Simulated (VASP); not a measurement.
# ZnO and ZnS side by side

ZnO and ZnS in one structure type (P6₃mc), both from an r²SCAN calculation by VASP. They differ in one element alone, O and S, which stand in one column of the periodic table. Each panel has its zero at its own valence-band top.

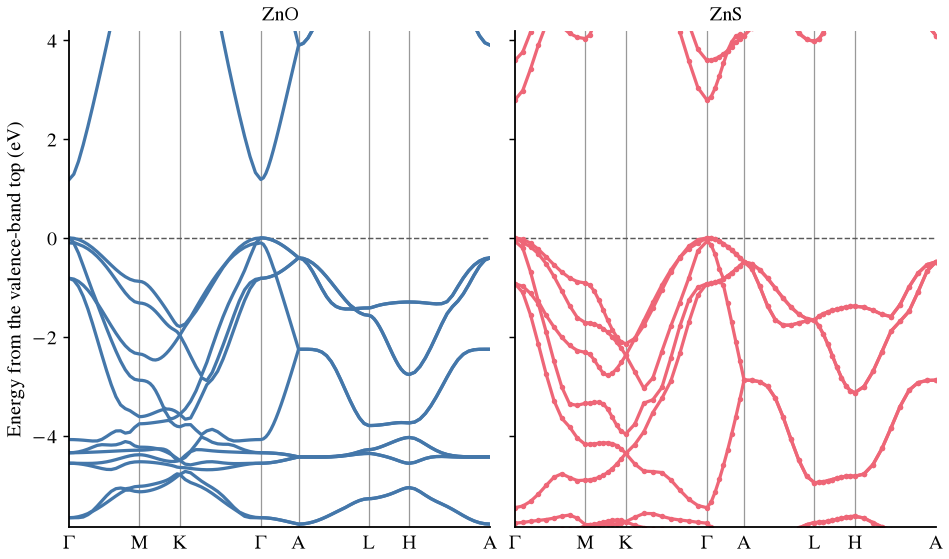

| compound | a (Å) | gap on the path (eV) | kind | valence top | conduction bottom |
| --- | --- | --- | --- | --- | --- |
| ZnO | 3.23 | 1.18 | direct | Γ | Γ |
| ZnS | 3.81 | 2.79 | direct | Γ | Γ |

From ZnO to ZnS the gap rises, from 1.18 to 2.79 eV. Both gaps are direct on this path.

Wall times of the underlying runs (VASP, SCF and bands, 4 atoms), on shared hosts:

| level | formula | k-mesh | cutoff | hardware | wall time |
| --- | --- | --- | --- | --- | --- |
| r2SCAN+rVV10 | ZnO | 8×8×5 | 520 eV | 4 MPI ranks of AMD EPYC 7R43 (Zen 3) | 3 min |
| r2SCAN | ZnS | 6×6×4 | 350 eV | 8 MPI ranks of Intel Xeon Platinum 8259CL at 2.50GHz (Skylake/Cascade Lake) | 43 s |
